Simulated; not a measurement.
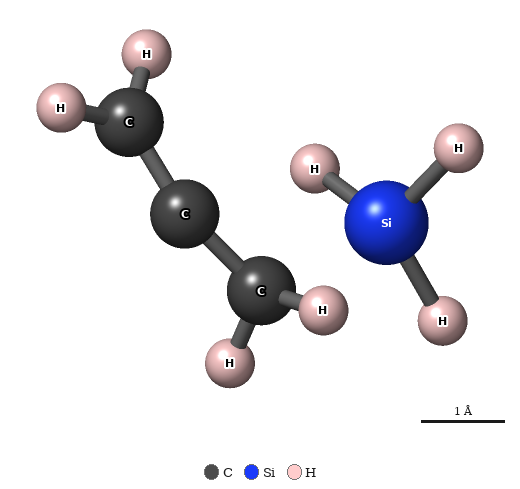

Figure 1. The input geometry (ball-and-stick view, seen at a tilt). Bond lengths as drawn: C–C 1.29 to 1.36 Å, C–H 1.08 to 1.09 Å and H–Si 1.45 Å.

## Geometry relaxation of C₃H₇Si

System: C₃H₇Si, multiplicity 2.
Method: UKS PBE0-D4/def2-SVP.

The input holds or restrains some coordinates.

Input:
```yaml
crystal:
  periodic: [false, false, false]
  atoms:
    - {symbol: C, position_ang: [0.131800, 0.367700, -1.025300]}
    - {symbol: C, position_ang: [0.703300, 1.133000, -0.062600]}
    - {symbol: C, position_ang: [1.092100, 1.516900, 1.108500]}
    - {symbol: Si, position_ang: [-1.009000, -1.555200, -0.116100]}
    - {symbol: H, position_ang: [0.814300, -0.136000, -1.698100]}
    - {symbol: H, position_ang: [-0.717100, 0.803600, -1.536900]}
    - {symbol: H, position_ang: [0.897900, 0.942800, 2.011700]}
    - {symbol: H, position_ang: [1.639100, 2.436000, 1.263000]}
    - {symbol: H, position_ang: [-0.082400, -2.099300, 0.861100]}
    - {symbol: H, position_ang: [-1.252000, -2.427700, -1.254400]}
    - {symbol: H, position_ang: [-2.218100, -0.981900, 0.449100]}
basis:
  gaussian: {orbitals: def2-SVP}
magnetization: {spin_polarized: true, initial_magnetization: 1}
hamiltonian: {xc: pbe0, dispersion: d4}
relax: {f_tol: 0.04, max_steps: 150, escape_saddle: false, constraints: [{distance: [0, 3]}]}
```

Hardware: 8 threads of Oxide Virtual Turin-like, 27 GiB of memory available, shared host.

Launched with:
```bash
dft run in.yaml --threads 8 --pin off --events-out ev --progress --plain --max-ram 19148MiB
```

The program's output:
```
Functional definition: PBE0
  name "PBE0"
  cite "Adamo & Barone, J. Chem. Phys. 110, 6158 (1999) doi:10.1063/1.478522"
  cite "Perdew, Burke & Ernzerhof, Phys. Rev. Lett. 77, 3865 (1996) doi:10.1103/PhysRevLett.77.3865"
  parent pbe
  parameter a = 0.25
  parameter kappa = 0.804
  parameter beta = 0.06672455060314922
  exchange = (1 - a)*pbe_x(kappa = kappa, mu = beta*pi^2/3) + a*exact_x
  correlation = pbe_c(beta = beta)
1052 factors; integrals over basis functions are off by at most 3.0e-4 eV
mean field evaluation 1: about -11080.6124 eV, gradient 3.2e1 eV
mean field evaluation 2: about -11076.2963 eV, gradient 4.0e1 eV
mean field evaluation 4: about -11086.6799 eV, gradient 3.7e0 eV
mean field evaluation 8: about -11086.7860 eV, gradient 2.5e-1 eV
mean field evaluation 16: about -11086.7870 eV, gradient 7.5e-4 eV
mean field -11086.78698935 eV, -407.4319069643 hartree, gradient 1.9e-5 eV, S^2 0.777064; 0 other end points of the search recorded, 0 dependent functions left out
the calculation of the forces begins
reference -11086.78701702 eV, -407.4319079815 hartree; 20, 19 occupied and 75, 76 virtual orbitals, 1052 factors
relax step   1: F+E_penalty+E_count = -11086.96536548 eV  Δ(F+E_penalty+E_count) = +0.000e0 eV  max|allowed force component| = 7.386e-1 eV/Å  Δτ_max = 0.0000 Å  (34 SCF iters, accepted)
  distance C 0 - Si 3 held at 2.413631 Å   reaction = +2.2805e0 eV/Å
these checks for a lower state are left out or cut short: starts, cluster_reference, orbital_swaps, neighbouring_geometries, increment
1052 factors; integrals over basis functions are off by at most 3.6e-4 eV
mean field -11086.91336768 eV, -407.4365512824 hartree, gradient 1.5e-5 eV, S^2 0.777433; 0 other end points of the search recorded, 0 dependent functions left out
the calculation of the forces begins
reference -11086.91339575 eV, -407.4365523139 hartree; 20, 19 occupied and 75, 76 virtual orbitals, 1052 factors
relax step   2: F+E_penalty+E_count = -11087.09121785 eV  Δ(F+E_penalty+E_count) = -1.259e-1 eV  max|allowed force component| = 4.024e-1 eV/Å  Δτ_max = 0.0881 Å  (37 SCF iters, accepted)
  distance C 0 - Si 3 held at 2.413631 Å   reaction = +1.7708e0 eV/Å
these checks for a lower state are left out or cut short: starts, cluster_reference, orbital_swaps, neighbouring_geometries, increment
1052 factors; integrals over basis functions are off by at most 3.7e-4 eV
mean field evaluation 32: about -11086.9203 eV, gradient 8.1e-2 eV
mean field -11086.92032486 eV, -407.4368069541 hartree, gradient 2.0e-5 eV, S^2 0.778229; 0 other end points of the search recorded, 0 dependent functions left out
the calculation of the forces begins
reference -11086.92035303 eV, -407.4368079894 hartree; 20, 19 occupied and 75, 76 virtual orbitals, 1052 factors
relax step   3: F+E_penalty+E_count = -11087.09714519 eV  Δ(F+E_penalty+E_count) = -5.927e-3 eV  max|allowed force component| = 1.633e-1 eV/Å  Δτ_max = 0.0567 Å  (38 SCF iters, accepted)
  distance C 0 - Si 3 held at 2.413631 Å   reaction = +1.6571e0 eV/Å
these checks for a lower state are left out or cut short: starts, cluster_reference, orbital_swaps, neighbouring_geometries, increment
1052 factors; integrals over basis functions are off by at most 3.7e-4 eV
mean field -11086.92541988 eV, -407.4369941926 hartree, gradient 1.9e-5 eV, S^2 0.777638; 0 other end points of the search recorded, 0 dependent functions left out
the calculation of the forces begins
reference -11086.92544796 eV, -407.4369952247 hartree; 20, 19 occupied and 75, 76 virtual orbitals, 1052 factors
relax step   4: F+E_penalty+E_count = -11087.10324542 eV  Δ(F+E_penalty+E_count) = -6.100e-3 eV  max|allowed force component| = 1.542e-1 eV/Å  Δτ_max = 0.0623 Å  (39 SCF iters, accepted)
  distance C 0 - Si 3 held at 2.413631 Å   reaction = +1.6755e0 eV/Å
these checks for a lower state are left out or cut short: starts, cluster_reference, orbital_swaps, neighbouring_geometries, increment
1052 factors; integrals over basis functions are off by at most 3.6e-4 eV
mean field -11086.92204821 eV, -407.4368702859 hartree, gradient 1.8e-5 eV, S^2 0.777598; 0 other end points of the search recorded, 0 dependent functions left out
the calculation of the forces begins
reference -11086.92207613 eV, -407.4368713120 hartree; 20, 19 occupied and 75, 76 virtual orbitals, 1052 factors
relax step   5: F+E_penalty+E_count = -11087.10100181 eV  Δ(F+E_penalty+E_count) = +2.244e-3 eV  max|allowed force component| = 9.017e-1 eV/Å  Δτ_max = 0.0970 Å  (38 SCF iters, rejected (line search))
  distance C 0 - Si 3 held at 2.413631 Å   reaction = +1.8303e0 eV/Å
these checks for a lower state are left out or cut short: starts, cluster_reference, orbital_swaps, neighbouring_geometries, increment
1052 factors; integrals over basis functions are off by at most 3.6e-4 eV
mean field -11086.93078383 eV, -407.4371913143 hartree, gradient 1.9e-5 eV, S^2 0.777519; 0 other end points of the search recorded, 0 dependent functions left out
the calculation of the forces begins
reference -11086.93081184 eV, -407.4371923434 hartree; 20, 19 occupied and 75, 76 virtual orbitals, 1052 factors
relax step   6: F+E_penalty+E_count = -11087.10920303 eV  Δ(F+E_penalty+E_count) = -5.958e-3 eV  max|allowed force component| = 1.787e-1 eV/Å  Δτ_max = 0.0471 Å  (38 SCF iters, accepted)
  distance C 0 - Si 3 held at 2.413631 Å   reaction = +1.7473e0 eV/Å
these checks for a lower state are left out or cut short: starts, cluster_reference, orbital_swaps, neighbouring_geometries, increment
1052 factors; integrals over basis functions are off by at most 3.5e-4 eV
mean field evaluation 64: about -11086.9360 eV, gradient 2.7e-5 eV
mean field -11086.93595156 eV, -407.4373812247 hartree, gradient 2.7e-5 eV, S^2 0.777377; 0 other end points of the search recorded, 0 dependent functions left out
the calculation of the forces begins
reference -11086.93597932 eV, -407.4373822451 hartree; 20, 19 occupied and 75, 76 virtual orbitals, 1052 factors
relax step   7: F+E_penalty+E_count = -11087.11593473 eV  Δ(F+E_penalty+E_count) = -6.732e-3 eV  max|allowed force component| = 1.018e-1 eV/Å  Δτ_max = 0.1000 Å  (36 SCF iters, accepted)
  distance C 0 - Si 3 held at 2.413631 Å   reaction = +1.8338e0 eV/Å
these checks for a lower state are left out or cut short: starts, cluster_reference, orbital_swaps, neighbouring_geometries, increment
1052 factors; integrals over basis functions are off by at most 3.5e-4 eV
mean field -11086.93689036 eV, -407.4374157250 hartree, gradient 2.4e-5 eV, S^2 0.777335; 0 other end points of the search recorded, 0 dependent functions left out
the calculation of the forces begins
reference -11086.93691806 eV, -407.4374167431 hartree; 20, 19 occupied and 75, 76 virtual orbitals, 1052 factors
relax step   8: F+E_penalty+E_count = -11087.11748246 eV  Δ(F+E_penalty+E_count) = -1.548e-3 eV  max|allowed force component| = 7.851e-2 eV/Å  Δτ_max = 0.0553 Å  (38 SCF iters, accepted)
  distance C 0 - Si 3 held at 2.413631 Å   reaction = +1.8609e0 eV/Å
these checks for a lower state are left out or cut short: starts, cluster_reference, orbital_swaps, neighbouring_geometries, increment
1052 factors; integrals over basis functions are off by at most 3.4e-4 eV
mean field -11086.93645859 eV, -407.4373998579 hartree, gradient 2.7e-5 eV, S^2 0.777368; 0 other end points of the search recorded, 0 dependent functions left out
the calculation of the forces begins
reference -11086.93648622 eV, -407.4374008732 hartree; 20, 19 occupied and 75, 76 virtual orbitals, 1052 factors
relax step   9: F+E_penalty+E_count = -11087.11797494 eV  Δ(F+E_penalty+E_count) = -4.925e-4 eV  max|allowed force component| = 2.614e-2 eV/Å  Δτ_max = 0.0566 Å  (38 SCF iters, accepted)
  distance C 0 - Si 3 held at 2.413631 Å   reaction = +1.9002e0 eV/Å
1052 factors; integrals over basis functions are off by at most 3.4e-4 eV
mean field evaluation 96: about -11086.9365 eV, gradient 1.0e-3 eV
```

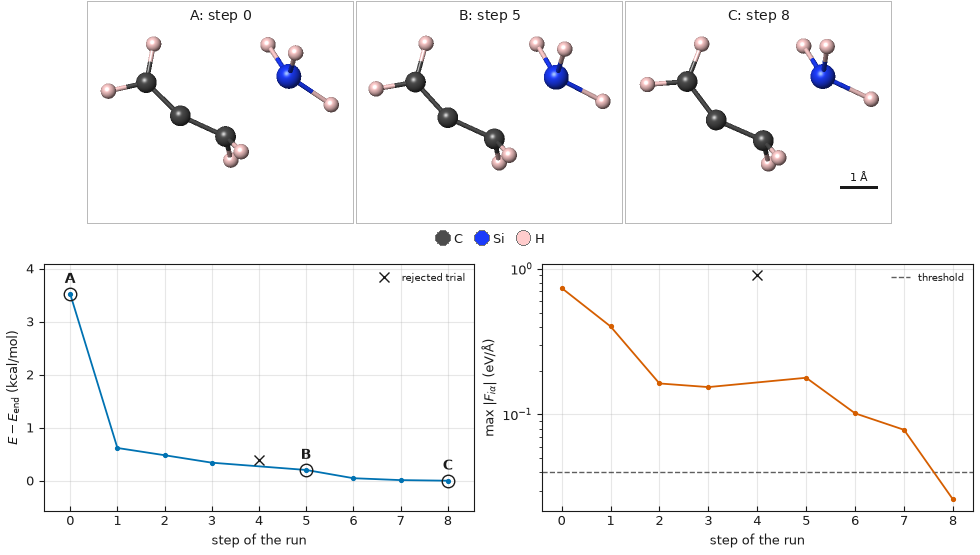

Figure 2. Frames of the restrained relaxation (ball-and-stick view, seen at a tilt) above the curves, on which the letters mark them (the first geometry is step 0 here and step 1 in the log).

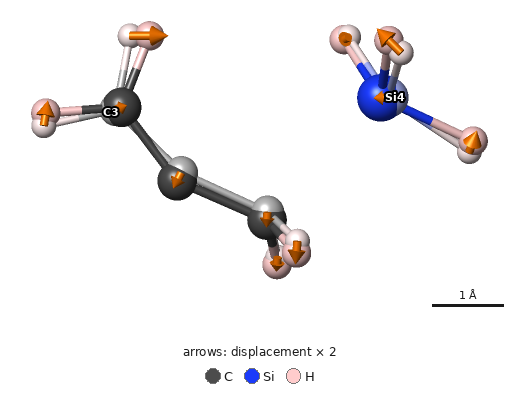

Figure 3. Start (faint) and end (solid) with the displacements as orange arrows, magnified 2 times (ball-and-stick view, seen at a tilt). The two geometries are laid on each other by the best rigid fit. The energy falls by 3.52 kcal/mol in 8 geometry steps. Largest force component: 0.74 eV/Å at the start, 0.026 eV/Å at the end. The line search rejected the trial step at point 4 (counted from 0) and went back. The atom that moves furthest after the best rigid fit is H7 (0.29 Å). Largest moves by element: H 0.29 Å, C 0.13 Å, Si 0.11 Å. Distances before and after: C1–C2 1.356 → 1.404 Å, Si4–H10 1.455 → 1.494 Å, C2–C3 1.292 → 1.311 Å, C3–H7 1.088 → 1.104 Å. Among the angles that change: C1–C2–C3 159.7° → 150.3°, H9–Si4–H11 114.7° → 110.6°, H9–Si4–H10 114.1° → 110.9°. (Atoms are counted from 1 in the order of the input.)

```
mean field -11086.93645859 eV, -407.4373998579 hartree, gradient 2.7e-5 eV, S^2 0.777368; 1 other end points of the search recorded, 0 dependent functions left out
the calculation of the forces begins
reference -11086.93648622 eV, -407.4374008732 hartree; 20, 19 occupied and 75, 76 virtual orbitals, 1052 factors
Total energy: -11087.11800257 eV, -407.4440714758 hartree
Atom 0 at     0.171118     0.393349    -1.125825 Å, force    -0.860391    -1.457477     0.841827 eV/Å
Atom 1 at     0.758985     1.210290    -0.146864 Å, force    -0.014126    -0.014714     0.026143 eV/Å
Atom 2 at     1.017713     1.474179     1.111090 Å, force    -0.006888    -0.004253    -0.024689 eV/Å
Atom 3 at    -0.946427    -1.474732    -0.083240 Å, force     0.879151     1.493819    -0.803433 eV/Å
Atom 4 at     0.871994    -0.126873    -1.793270 Å, force     0.024758    -0.007661    -0.006830 eV/Å
Atom 5 at    -0.657378     0.846142    -1.687688 Å, force    -0.021270     0.017035    -0.005106 eV/Å
Atom 6 at     0.659017     0.812303     1.918379 Å, force     0.010027     0.018825    -0.017435 eV/Å
Atom 7 at     1.595434     2.353062     1.421199 Å, force    -0.007955    -0.015800     0.000285 eV/Å
Atom 8 at     0.034471    -2.109863     0.845240 Å, force    -0.011872    -0.007934    -0.008488 eV/Å
Atom 9 at    -1.389005    -2.440651    -1.133226 Å, force    -0.006625    -0.004814     0.009612 eV/Å
Atom 10 at    -2.116023    -0.937306     0.674206 Å, force     0.015190    -0.017026    -0.011886 eV/Å
Dipole moment:    -0.069549    -0.104855    -0.055471 e Å
```

Trajectory as extended XYZ (Å, eV, eV/Å), 9 frames, from step=1 to step=9:
```
11
Properties=species:S:1:pos:R:3:forces:R:3 step=1 energy=-11086.96537
C     0.1318    0.3677   -1.0253   -1.1866  -1.8904   0.1205
C     0.7033    1.1330   -0.0626    0.3356   0.5575   0.1208
C     1.0921    1.5169    1.1085    0.1492   0.1339   0.5147
Si   -1.0090   -1.5552   -0.1161    1.1707   1.9285  -0.9533
H     0.8143   -0.1360   -1.6981    0.3404  -0.2610  -0.4096
H    -0.7171    0.8036   -1.5369   -0.4477   0.2094  -0.3308
H     0.8979    0.9428    2.0117   -0.1725  -0.3530   0.4104
H     1.6391    2.4360    1.2630    0.3400   0.5399   0.0573
H    -0.0824   -2.0993    0.8611    0.3335  -0.4018   0.5402
H    -1.2520   -2.4277   -1.2544   -0.2095  -0.5682  -0.4424
H    -2.2181   -0.9819    0.4491   -0.6533   0.1054   0.3723
11
Properties=species:S:1:pos:R:3:forces:R:3 step=2 energy=-11087.09122
C     0.1391    0.4023   -1.0687   -0.9516  -1.5961   0.5130
C     0.7217    1.1583   -0.0748    0.3095   0.4024   0.1762
C     1.0956    1.5253    1.1207   -0.0162  -0.0266   0.1344
Si   -0.9766   -1.5206   -0.1288    0.6749   1.3009  -0.7243
H     0.8270   -0.1058   -1.7520    0.0913  -0.0599  -0.0997
H    -0.7070    0.8601   -1.5918   -0.1013   0.0505  -0.0768
H     0.8238    0.9553    2.0238   -0.0293  -0.0666   0.0024
H     1.7014    2.4217    1.2932    0.0239   0.0700  -0.0068
H    -0.1039   -2.1526    0.8892    0.1604  -0.0354   0.1250
H    -1.2843   -2.4926   -1.2104   -0.0314  -0.1167  -0.1275
H    -2.2369   -1.0515    0.4996   -0.1302   0.0776   0.0843
11
Properties=species:S:1:pos:R:3:forces:R:3 step=3 energy=-11087.09714
C     0.1497    0.3866   -1.0495   -0.9298  -1.3842   0.5152
C     0.7374    1.1733   -0.0652    0.0531   0.0752  -0.0418
C     1.1134    1.5472    1.1296   -0.0357  -0.0223   0.1165
Si   -1.0088   -1.5336   -0.1569    0.8593   1.2539  -0.4495
H     0.8422   -0.1159   -1.7394    0.0046   0.0199   0.0053
H    -0.7077    0.8309   -1.5753    0.0713   0.0698  -0.0199
H     0.8700    0.9557    2.0302    0.0038   0.0183  -0.0597
H     1.6829    2.4717    1.3007   -0.0209  -0.0620  -0.0178
H    -0.0906   -2.1337    0.8613   -0.0634  -0.0097  -0.0423
H    -1.3225   -2.5279   -1.2329    0.0123   0.0543   0.0286
H    -2.2661   -1.0543    0.4975    0.0454  -0.0133  -0.0345
11
Properties=species:S:1:pos:R:3:forces:R:3 step=4 energy=-11087.10325
C     0.1355    0.3967   -1.0710   -0.8018  -1.4114   0.6453
C     0.7298    1.1693   -0.0757    0.0701   0.1542  -0.0942
C     1.0929    1.5290    1.1279    0.0062  -0.0636   0.0647
Si   -0.9881   -1.5232   -0.1345    0.7185   1.3002  -0.6081
H     0.8291   -0.1218   -1.7493    0.0049   0.0526   0.0115
H    -0.6926    0.8737   -1.6179    0.0280  -0.0539   0.0579
H     0.8281    0.9330    2.0191   -0.0152   0.0262  -0.0352
H     1.6892    2.4342    1.3117   -0.0436  -0.0599  -0.0089
H    -0.0735   -2.1321    0.8821   -0.0327   0.0383  -0.0590
H    -1.3049   -2.5147   -1.2131    0.0111   0.0431   0.0499
H    -2.2456   -1.0441    0.5207    0.0544  -0.0260  -0.0238
11
Properties=species:S:1:pos:R:3:forces:R:3 step=5 energy=-11087.10100 accepted=F
C     0.1463    0.3917   -1.1029   -0.5507  -1.2167   1.6501
C     0.7469    1.1954   -0.1148   -0.0851  -0.1249  -0.1592
C     1.0689    1.5086    1.1153   -0.0780  -0.0748   0.0213
Si   -0.9735   -1.5050   -0.1160    0.8276   1.3971  -0.7151
H     0.8596   -0.1159   -1.7495    0.1050  -0.1514  -0.3670
H    -0.6862    0.8627   -1.6180   -0.2662   0.1014  -0.3635
H     0.7497    0.8946    1.9766    0.0119   0.0031  -0.0665
H     1.6646    2.3970    1.3539    0.0155   0.0281   0.0025
H    -0.0283   -2.1256    0.8602   -0.0222   0.0263  -0.0014
H    -1.3435   -2.4924   -1.1745    0.0114   0.0017  -0.0255
H    -2.2048   -1.0113    0.5697    0.0307   0.0101   0.0243
11
Properties=species:S:1:pos:R:3:forces:R:3 step=6 energy=-11087.10920
C     0.1437    0.3925   -1.0845   -0.7879  -1.3509   0.8752
C     0.7375    1.1789   -0.0941    0.0513   0.0811  -0.0826
C     1.0825    1.5158    1.1220   -0.0365  -0.0437   0.0444
Si   -0.9824   -1.5131   -0.1223    0.8029   1.3443  -0.6911
H     0.8467   -0.1089   -1.7622   -0.0099  -0.0321  -0.0596
H    -0.6933    0.8619   -1.6175   -0.0191  -0.0050  -0.0572
H     0.7916    0.9115    1.9986    0.0003  -0.0027  -0.0282
H     1.6762    2.4150    1.3315   -0.0153  -0.0174  -0.0007
H    -0.0582   -2.1242    0.8789   -0.0034   0.0123  -0.0105
H    -1.3164   -2.5003   -1.1951   -0.0002   0.0084   0.0115
H    -2.2280   -1.0291    0.5448    0.0177   0.0056  -0.0013
11
Properties=species:S:1:pos:R:3:forces:R:3 step=7 energy=-11087.11593
C     0.1540    0.3946   -1.1044   -0.8467  -1.4239   0.7224
C     0.7520    1.2079   -0.1321    0.0137  -0.0113   0.1018
C     1.0529    1.4895    1.1119    0.0137   0.0463   0.0012
Si   -0.9629   -1.4926   -0.0962    0.8791   1.4371  -0.7903
H     0.8564   -0.1112   -1.7840   -0.0485   0.0005   0.0058
H    -0.6823    0.8569   -1.6501    0.0249  -0.0408  -0.0049
H     0.7333    0.8466    1.9496   -0.0170  -0.0253  -0.0432
H     1.6351    2.3782    1.3858   -0.0092  -0.0141  -0.0146
H    -0.0215   -2.1115    0.8828   -0.0012   0.0092  -0.0068
H    -1.3356   -2.4755   -1.1595    0.0031   0.0143   0.0126
H    -2.1815   -0.9830    0.5961   -0.0118   0.0078   0.0159
11
Properties=species:S:1:pos:R:3:forces:R:3 step=8 energy=-11087.11748
C     0.1649    0.3944   -1.1138   -0.8513  -1.4367   0.8140
C     0.7563    1.2089   -0.1358   -0.0343  -0.0398  -0.0785
C     1.0356    1.4862    1.1131    0.0165   0.0116   0.0498
Si   -0.9542   -1.4840   -0.0917    0.8660   1.4575  -0.7754
H     0.8631   -0.1188   -1.7897    0.0252  -0.0111   0.0083
H    -0.6677    0.8476   -1.6699   -0.0176   0.0199   0.0064
H     0.6974    0.8339    1.9362   -0.0029   0.0020  -0.0146
H     1.6163    2.3705    1.4020   -0.0082  -0.0084   0.0007
H     0.0042   -2.1184    0.8602    0.0025   0.0050  -0.0035
H    -1.3673   -2.4569   -1.1468   -0.0019  -0.0047  -0.0113
H    -2.1487   -0.9634    0.6361    0.0059   0.0046   0.0040
11
Properties=species:S:1:pos:R:3:forces:R:3 step=9 energy=-11087.11797
C     0.1711    0.3933   -1.1258   -0.8604  -1.4575   0.8418
C     0.7590    1.2103   -0.1469   -0.0141  -0.0147   0.0261
C     1.0177    1.4742    1.1111   -0.0069  -0.0043  -0.0247
Si   -0.9464   -1.4747   -0.0832    0.8792   1.4938  -0.8034
H     0.8720   -0.1269   -1.7933    0.0248  -0.0077  -0.0068
H    -0.6574    0.8461   -1.6877   -0.0213   0.0170  -0.0051
H     0.6590    0.8123    1.9184    0.0100   0.0188  -0.0174
H     1.5954    2.3531    1.4212   -0.0080  -0.0158   0.0003
H     0.0345   -2.1099    0.8452   -0.0119  -0.0079  -0.0085
H    -1.3890   -2.4407   -1.1332   -0.0066  -0.0048   0.0096
H    -2.1160   -0.9373    0.6742    0.0152  -0.0170  -0.0119
```

Results in brief:

```json
{"quantity": "outcome", "value": "converged under the restraints of the input"}
{"quantity": "total energy", "value": "−11087.1180 eV"}
{"quantity": "mean-field energy", "value": "−11086.9365 eV"}
{"quantity": "dispersion energy", "value": "−0.1815 eV"}
{"quantity": "⟨S²⟩", "value": "0.777"}
{"quantity": "SCF solution under orbital rotations", "value": "stable"}
{"quantity": "largest force (length of the vector) at the end, held atoms and coordinates included", "value": "1.910 eV/Å"}
{"quantity": "dipole moment", "value": "0.66 D"}
{"quantity": "wall time", "value": "12 s (CPU time 59 s)"}
{"quantity": "peak memory", "value": "0.28 GiB"}
```
